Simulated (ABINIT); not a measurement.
# Band structure of HfS₂

HfS₂ (space group P3̄m1, No. 164), a = 3.640 Å and c = 6.056 Å. The plot shows bands computed with PBE in ABINIT (a plane-wave cutoff of 680 eV). Dots are the computed points. Zero is the top of the valence band.

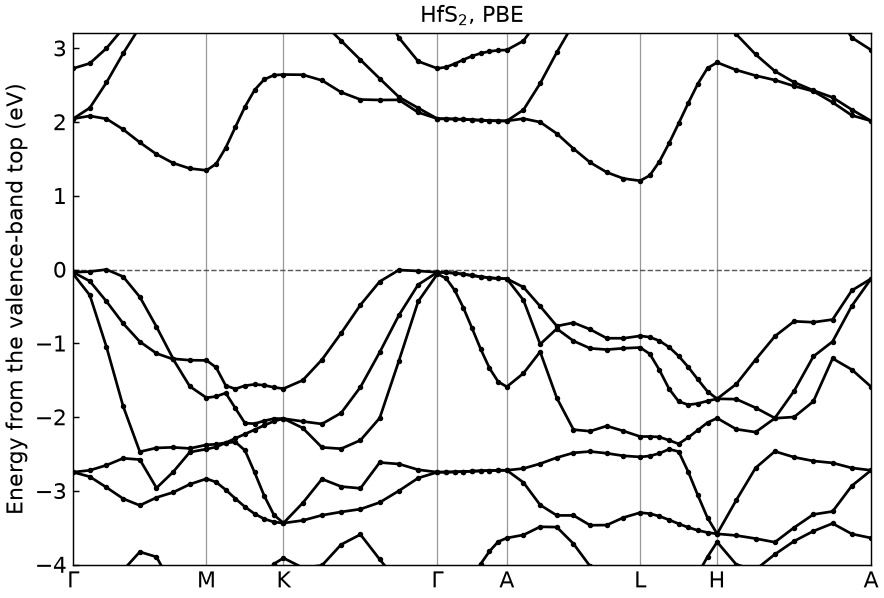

## Questions

1. Where on the path does the valence band peak?
2. Where is the bottom of the conduction band?
3. Is the gap on this path direct, and how large is it?

## Answers

1. Between Γ and M (about 25 % of the way from Γ). Another maximum, between Γ and K (about 25 % of the way from Γ), lies only 7 meV lower.
2. At L.
3. Indirect, 1.20 eV; the smallest vertical gap is 2.00 eV.

Gaps from PBE tend to fall short of measured ones, often by a third or more. Spin–orbit coupling is left out; with Hf in the crystal it would split and shift some of these bands, gaps included.

Measured cost of this study's runs, whether or not they are used above (ABINIT, PBE, HfS2, 3 atoms, cutoff 25 Ha), all on 8 MPI ranks of Arm Neoverse V1, shared host:

| run | k-mesh | wall time |
| --- | --- | --- |
| SCF | 6×6×4 | 7.5 s |
| bands | – | 10 s |

Each time is that of one step. Some steps read the files of earlier runs, which need not all be listed here.
